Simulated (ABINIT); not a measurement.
**ErH: phonon calculation (part 1 of 4)**

The run: phonon calculation of ErH (2 atoms in the cell). Method and program: Kohn-Sham DFT of a periodic cell, LDA, DFT+U, JTH PAW LDA v2.0, spin-polarised (ABINIT 10.8.3).

The structure derives from a Materials Project entry.

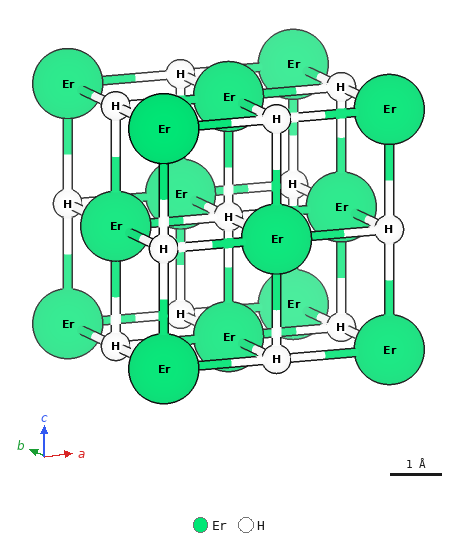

Fig. 1: The structure (ball-and-stick view of the cell 4 times as large as that of the calculation, set on its symmetry axes, seen slightly off an axis). An atom can appear more than once, as a periodic image.

**The input**
```
# Datasets
ndtset 2

# Pseudopotentials
pp_dirpath "./"
pseudos "Er.LDA_PW-JTH.xml, H.LDA_PW-JTH.xml"

# Structure
acell 3.4448121059 3.4448121059 3.4448121059 Angstrom
rprim
     0.0000000000     0.7071067812     0.7071067812
     0.7071067812     0.0000000000     0.7071067812
     0.7071067812     0.7071067812     0.0000000000
ntypat 2
znucl 68 1
natom 2
typat 1 2
xred
            0.0            0.0            0.0
            1/2            1/2            1/2

# Plane-wave basis
ecut 25.0
pawecutdg 47.0

# k points
ngkpt 4 4 4
nshiftk 4
shiftk
     0.5000000000     0.5000000000     0.5000000000
     0.5000000000     0.0000000000     0.0000000000
     0.0000000000     0.5000000000     0.0000000000
     0.0000000000     0.0000000000     0.5000000000

# Exchange and correlation
ixc 7

# Bands and occupations
nband 24
occopt 3
tsmear 0.00183747

# Spin
nsppol 2
spinat
     0.0000000000     0.0000000000     3.0000000000
     0.0000000000     0.0000000000     0.0000000000

# DFT+U
usepawu 1
lpawu 3 -1
upawu 6.0 0.0 eV
jpawu 0.7 0.0 eV
dmatpuopt 1

# SCF cycle
nstep 80

# Output
prteig 0
prtebands 0
prtwf 0
prtden 0
prtpot 0

# Dataset 1: ground state
kptopt1 1
tolvrs1 1.0e-11
prtwf1 1
tolwfr1 1.0e-14
nbdbuf1 4
nline1 6

# Dataset 2: response at q = 0 to atomic displacements
rfphon2 1
rfatpol2 1 2
rfdir2 1 1 1
getwfk2 1
kptopt2 2
nqpt2 1
qpt2 0.0 0.0 0.0
tolvrs2 1.0e-9
```

**File mrgddb.in**
```
merged_DDB
ErH
2
runo_DS1_DDB
runo_DS2_DDB
```

**File anaddb.abi**
```
ddb_filepath "merged_DDB"
output_file "anaddb.abo"
outdata_prefix "ana"
asr 2
chneut 0
dipdip 0
dieflag 0
enunit 0
eivec 1
nph1l 1
qph1l 0.0 0.0 0.0 1.0
```

Run as:
```bash
abinit run.abi > log 2>&1
mrgddb < mrgddb.in > mrgddb.log 2>&1
anaddb anaddb.abi > anaddb.log 2>&1
```

**Output**
```
.Version 10.8.3 of ABINIT
 DATASET    1 : space group Fm -3 m (#225); Bravais cF (face-center cubic)
================================================================================
 Values of the parameters that define the memory need for DATASET  1.
     intxc =       0    ionmov =       0      iscf =      17    lmnmax =      32
     lnmax =       8     mgfft =      30  mpssoang =       4    mqgrid =    3001
     natom =       2  nloc_mem =       2    nspden =       2   nspinor =       1
    nsppol =       2      nsym =      48    n1xccc =       1    ntypat =       2
    occopt =       3   xclevel =       1
       mpw =        1185          nfft =       27000          nkpt =          10
 PAW method is used; the additional fine FFT grid is defined by:
   mgfftf=        45    nfftf =     91125
================================================================================
================================================================================

 DATASET    2 : space group Fm -3 m (#225); Bravais cF (face-center cubic)
================================================================================
 Values of the parameters that define the memory need for DATASET  2 (RF).
     intxc =       0      iscf =       7    lmnmax =      32     lnmax =       8
     mgfft =      30  mpssoang =       4    mqgrid =    3001     natom =       2
  nloc_mem =       2    nspden =       2   nspinor =       1    nsppol =       2
      nsym =      48    n1xccc =       1    ntypat =       2    occopt =       3
   xclevel =       1
      nfft =       27000          nkpt =         128
================================================================================
================================================================================

--------------------------------------------------------------------------------
------------- Echo of variables that govern the present computation ------------
--------------------------------------------------------------------------------
 -outvars: echo values of preprocessed input variables --------
            acell      6.5097514354E+00  6.5097514354E+00  6.5097514354E+00 Bohr
              amu      1.67260000E+02  1.00794000E+00
        dmatpuopt           1
             ecut      2.50000000E+01 Hartree
           getwfk1          0
           getwfk2          1
             iscf1         17
             iscf2          7
              ixc           7
           jdtset        1    2
            jpawu      2.57245255E-02  0.00000000E+00 Hartree
                       outvar_i_n : Printing only first  50 k-points.
           kptopt1          1
           kptopt2          2
         kptrlatt        4   -4    4     -4    4    4     -4   -4    4
          kptrlen      3.68247151E+01
            lpawu           3      -1
            natom           2
            nband1         24
            nband2         24
           nbdbuf1          4
           nbdbuf2          2
           ndtset           2
            ngfft          30      30      30
          ngfftdg          45      45      45
             nkpt1         10
             nkpt2        128
            nline1          6
            nline2          4
             nqpt1          0
             nqpt2          1
           nspden           2
           nsppol           2
            nstep          80
             nsym          48
           ntypat           2
                       prtocc : prtvol=0, do not print more k-points.
                       1.000000  1.000000  1.000000  1.000000  1.000000  1.000000
                       1.000000  1.000000  1.000000  1.000000  1.000000  1.000000
                       0.000000  0.000000  0.000000  0.000000  0.000000  0.000000
                       0.000000  0.000000  0.000000  0.000000  0.000000  0.000000
                       1.000000  1.000000  1.000000  1.000000  1.000000  1.000000
                       1.000000  1.000000  1.000000  1.000000  1.000000  1.000000
                       0.000000  0.000000  0.000000  0.000000  0.000000  0.000000
                       0.000000  0.000000  0.000000  0.000000  0.000000  0.000000
                       1.000000  1.000000  1.000000  1.000000  1.000000  1.000000
                       1.000000  1.000000  1.000000  1.000000  1.000000  1.000000
                       0.000000  0.000000  0.000000  0.000000  0.000000  0.000000
                       0.000000  0.000000  0.000000  0.000000  0.000000  0.000000
                       1.000000  1.000000  1.000000  1.000000  1.000000  1.000000
                       1.000000  1.000000  1.000000  1.000000  1.000000  1.000000
                       0.000000  0.000000  0.000000  0.000000  0.000000  0.000000
                       0.000000  0.000000  0.000000  0.000000  0.000000  0.000000
                       1.000000  1.000000  1.000000  1.000000  1.000000  1.000000
                       1.000000  1.000000  1.000000  1.000000  1.000000  1.000000
                       0.000000  0.000000  0.000000  0.000000  0.000000  0.000000
                       0.000000  0.000000  0.000000  0.000000  0.000000  0.000000
                       1.000000  1.000000  1.000000  1.000000  1.000000  1.000000
                       1.000000  1.000000  1.000000  1.000000  1.000000  1.000000
                       0.000000  0.000000  0.000000  0.000000  0.000000  0.000000
                       0.000000  0.000000  0.000000  0.000000  0.000000  0.000000
                       1.000000  1.000000  1.000000  1.000000  1.000000  1.000000
                       1.000000  1.000000  1.000000  1.000000  1.000000  1.000000
                       0.000000  0.000000  0.000000  0.000000  0.000000  0.000000
                       0.000000  0.000000  0.000000  0.000000  0.000000  0.000000
                       1.000000  1.000000  1.000000  1.000000  1.000000  1.000000
                       1.000000  1.000000  1.000000  1.000000  1.000000  1.000000
                       0.000000  0.000000  0.000000  0.000000  0.000000  0.000000
                       0.000000  0.000000  0.000000  0.000000  0.000000  0.000000
                       1.000000  1.000000  1.000000  1.000000  1.000000  1.000000
                       1.000000  1.000000  1.000000  1.000000  1.000000  1.000000
                       0.000000  0.000000  0.000000  0.000000  0.000000  0.000000
                       0.000000  0.000000  0.000000  0.000000  0.000000  0.000000
                       1.000000  1.000000  1.000000  1.000000  1.000000  1.000000
                       1.000000  1.000000  1.000000  1.000000  1.000000  1.000000
                       0.000000  0.000000  0.000000  0.000000  0.000000  0.000000
                       0.000000  0.000000  0.000000  0.000000  0.000000  0.000000
                       1.000000  1.000000  1.000000  1.000000  1.000000  1.000000
                       1.000000  1.000000  1.000000  1.000000  1.000000  1.000000
                       0.000000  0.000000  0.000000  0.000000  0.000000  0.000000
                       0.000000  0.000000  0.000000  0.000000  0.000000  0.000000
                       1.000000  1.000000  1.000000  1.000000  1.000000  1.000000
                       1.000000  1.000000  1.000000  1.000000  1.000000  1.000000
                       0.000000  0.000000  0.000000  0.000000  0.000000  0.000000
                       0.000000  0.000000  0.000000  0.000000  0.000000  0.000000
                       1.000000  1.000000  1.000000  1.000000  1.000000  1.000000
                       1.000000  1.000000  1.000000  1.000000  1.000000  1.000000
                       0.000000  0.000000  0.000000  0.000000  0.000000  0.000000
                       0.000000  0.000000  0.000000  0.000000  0.000000  0.000000
                       1.000000  1.000000  1.000000  1.000000  1.000000  1.000000
                       1.000000  1.000000  1.000000  1.000000  1.000000  1.000000
                       0.000000  0.000000  0.000000  0.000000  0.000000  0.000000
                       0.000000  0.000000  0.000000  0.000000  0.000000  0.000000
                       1.000000  1.000000  1.000000  1.000000  1.000000  1.000000
                       1.000000  1.000000  1.000000  1.000000  1.000000  1.000000
                       0.000000  0.000000  0.000000  0.000000  0.000000  0.000000
                       0.000000  0.000000  0.000000  0.000000  0.000000  0.000000
                       1.000000  1.000000  1.000000  1.000000  1.000000  1.000000
                       1.000000  1.000000  1.000000  1.000000  1.000000  1.000000
                       0.000000  0.000000  0.000000  0.000000  0.000000  0.000000
                       0.000000  0.000000  0.000000  0.000000  0.000000  0.000000
                       1.000000  1.000000  1.000000  1.000000  1.000000  1.000000
                       1.000000  1.000000  1.000000  1.000000  1.000000  1.000000
                       0.000000  0.000000  0.000000  0.000000  0.000000  0.000000
                       0.000000  0.000000  0.000000  0.000000  0.000000  0.000000
                       1.000000  1.000000  1.000000  1.000000  1.000000  1.000000
                       1.000000  1.000000  1.000000  1.000000  1.000000  1.000000
                       0.000000  0.000000  0.000000  0.000000  0.000000  0.000000
                       0.000000  0.000000  0.000000  0.000000  0.000000  0.000000
                       1.000000  1.000000  1.000000  1.000000  1.000000  1.000000
                       1.000000  1.000000  1.000000  1.000000  1.000000  1.000000
                       0.000000  0.000000  0.000000  0.000000  0.000000  0.000000
                       0.000000  0.000000  0.000000  0.000000  0.000000  0.000000
                       1.000000  1.000000  1.000000  1.000000  1.000000  1.000000
                       1.000000  1.000000  1.000000  1.000000  1.000000  1.000000
                       0.000000  0.000000  0.000000  0.000000  0.000000  0.000000
                       0.000000  0.000000  0.000000  0.000000  0.000000  0.000000
                       1.000000  1.000000  1.000000  1.000000  1.000000  1.000000
                       1.000000  1.000000  1.000000  1.000000  1.000000  1.000000
                       0.000000  0.000000  0.000000  0.000000  0.000000  0.000000
                       0.000000  0.000000  0.000000  0.000000  0.000000  0.000000
                       1.000000  1.000000  1.000000  1.000000  1.000000  1.000000
                       1.000000  1.000000  1.000000  1.000000  1.000000  1.000000
                       0.000000  0.000000  0.000000  0.000000  0.000000  0.000000
                       0.000000  0.000000  0.000000  0.000000  0.000000  0.000000
                       1.000000  1.000000  1.000000  1.000000  1.000000  1.000000
                       1.000000  1.000000  1.000000  1.000000  1.000000  1.000000
                       0.000000  0.000000  0.000000  0.000000  0.000000  0.000000
                       0.000000  0.000000  0.000000  0.000000  0.000000  0.000000
                       1.000000  1.000000  1.000000  1.000000  1.000000  1.000000
                       1.000000  1.000000  1.000000  1.000000  1.000000  1.000000
                       0.000000  0.000000  0.000000  0.000000  0.000000  0.000000
                       0.000000  0.000000  0.000000  0.000000  0.000000  0.000000
                       1.000000  1.000000  1.000000  1.000000  1.000000  1.000000
                       1.000000  1.000000  1.000000  1.000000  1.000000  1.000000
                       0.000000  0.000000  0.000000  0.000000  0.000000  0.000000
                       0.000000  0.000000  0.000000  0.000000  0.000000  0.000000
                       1.000000  1.000000  1.000000  1.000000  1.000000  1.000000
                       1.000000  1.000000  1.000000  1.000000  1.000000  1.000000
                       0.000000  0.000000  0.000000  0.000000  0.000000  0.000000
                       0.000000  0.000000  0.000000  0.000000  0.000000  0.000000
                       1.000000  1.000000  1.000000  1.000000  1.000000  1.000000
                       1.000000  1.000000  1.000000  1.000000  1.000000  1.000000
                       0.000000  0.000000  0.000000  0.000000  0.000000  0.000000
                       0.000000  0.000000  0.000000  0.000000  0.000000  0.000000
                       1.000000  1.000000  1.000000  1.000000  1.000000  1.000000
                       1.000000  1.000000  1.000000  1.000000  1.000000  1.000000
                       0.000000  0.000000  0.000000  0.000000  0.000000  0.000000
                       0.000000  0.000000  0.000000  0.000000  0.000000  0.000000
                       1.000000  1.000000  1.000000  1.000000  1.000000  1.000000
                       1.000000  1.000000  1.000000  1.000000  1.000000  1.000000
                       0.000000  0.000000  0.000000  0.000000  0.000000  0.000000
                       0.000000  0.000000  0.000000  0.000000  0.000000  0.000000
                       1.000000  1.000000  1.000000  1.000000  1.000000  1.000000
                       1.000000  1.000000  1.000000  1.000000  1.000000  1.000000
                       0.000000  0.000000  0.000000  0.000000  0.000000  0.000000
                       0.000000  0.000000  0.000000  0.000000  0.000000  0.000000
                       1.000000  1.000000  1.000000  1.000000  1.000000  1.000000
                       1.000000  1.000000  1.000000  1.000000  1.000000  1.000000
                       0.000000  0.000000  0.000000  0.000000  0.000000  0.000000
                       0.000000  0.000000  0.000000  0.000000  0.000000  0.000000
                       1.000000  1.000000  1.000000  1.000000  1.000000  1.000000
                       1.000000  1.000000  1.000000  1.000000  1.000000  1.000000
                       0.000000  0.000000  0.000000  0.000000  0.000000  0.000000
                       0.000000  0.000000  0.000000  0.000000  0.000000  0.000000
                       1.000000  1.000000  1.000000  1.000000  1.000000  1.000000
                       1.000000  1.000000  1.000000  1.000000  1.000000  1.000000
                       0.000000  0.000000  0.000000  0.000000  0.000000  0.000000
                       0.000000  0.000000  0.000000  0.000000  0.000000  0.000000
                       1.000000  1.000000  1.000000  1.000000  1.000000  1.000000
                       1.000000  1.000000  1.000000  1.000000  1.000000  1.000000
                       0.000000  0.000000  0.000000  0.000000  0.000000  0.000000
                       0.000000  0.000000  0.000000  0.000000  0.000000  0.000000
                       1.000000  1.000000  1.000000  1.000000  1.000000  1.000000
                       1.000000  1.000000  1.000000  1.000000  1.000000  1.000000
                       0.000000  0.000000  0.000000  0.000000  0.000000  0.000000
                       0.000000  0.000000  0.000000  0.000000  0.000000  0.000000
                       1.000000  1.000000  1.000000  1.000000  1.000000  1.000000
                       1.000000  1.000000  1.000000  1.000000  1.000000  1.000000
                       0.000000  0.000000  0.000000  0.000000  0.000000  0.000000
                       0.000000  0.000000  0.000000  0.000000  0.000000  0.000000
                       1.000000  1.000000  1.000000  1.000000  1.000000  1.000000
                       1.000000  1.000000  1.000000  1.000000  1.000000  1.000000
                       0.000000  0.000000  0.000000  0.000000  0.000000  0.000000
                       0.000000  0.000000  0.000000  0.000000  0.000000  0.000000
                       1.000000  1.000000  1.000000  1.000000  1.000000  1.000000
                       1.000000  1.000000  1.000000  1.000000  1.000000  1.000000
                       0.000000  0.000000  0.000000  0.000000  0.000000  0.000000
                       0.000000  0.000000  0.000000  0.000000  0.000000  0.000000
                       1.000000  1.000000  1.000000  1.000000  1.000000  1.000000
                       1.000000  1.000000  1.000000  1.000000  1.000000  1.000000
                       0.000000  0.000000  0.000000  0.000000  0.000000  0.000000
                       0.000000  0.000000  0.000000  0.000000  0.000000  0.000000
                       1.000000  1.000000  1.000000  1.000000  1.000000  1.000000
                       1.000000  1.000000  1.000000  1.000000  1.000000  1.000000
                       0.000000  0.000000  0.000000  0.000000  0.000000  0.000000
                       0.000000  0.000000  0.000000  0.000000  0.000000  0.000000
                       1.000000  1.000000  1.000000  1.000000  1.000000  1.000000
                       1.000000  1.000000  1.000000  1.000000  1.000000  1.000000
                       0.000000  0.000000  0.000000  0.000000  0.000000  0.000000
                       0.000000  0.000000  0.000000  0.000000  0.000000  0.000000
                       1.000000  1.000000  1.000000  1.000000  1.000000  1.000000
                       1.000000  1.000000  1.000000  1.000000  1.000000  1.000000
                       0.000000  0.000000  0.000000  0.000000  0.000000  0.000000
                       0.000000  0.000000  0.000000  0.000000  0.000000  0.000000
                       1.000000  1.000000  1.000000  1.000000  1.000000  1.000000
                       1.000000  1.000000  1.000000  1.000000  1.000000  1.000000
                       0.000000  0.000000  0.000000  0.000000  0.000000  0.000000
                       0.000000  0.000000  0.000000  0.000000  0.000000  0.000000
                       1.000000  1.000000  1.000000  1.000000  1.000000  1.000000
                       1.000000  1.000000  1.000000  1.000000  1.000000  1.000000
                       0.000000  0.000000  0.000000  0.000000  0.000000  0.000000
                       0.000000  0.000000  0.000000  0.000000  0.000000  0.000000
                       1.000000  1.000000  1.000000  1.000000  1.000000  1.000000
                       1.000000  1.000000  1.000000  1.000000  1.000000  1.000000
                       0.000000  0.000000  0.000000  0.000000  0.000000  0.000000
                       0.000000  0.000000  0.000000  0.000000  0.000000  0.000000
                       1.000000  1.000000  1.000000  1.000000  1.000000  1.000000
                       1.000000  1.000000  1.000000  1.000000  1.000000  1.000000
```

Run time: the LDA+U phonon run behind this took 10 min of wall time on one thread of Arm Neoverse V2. The host was shared with other jobs, which can slow a run.
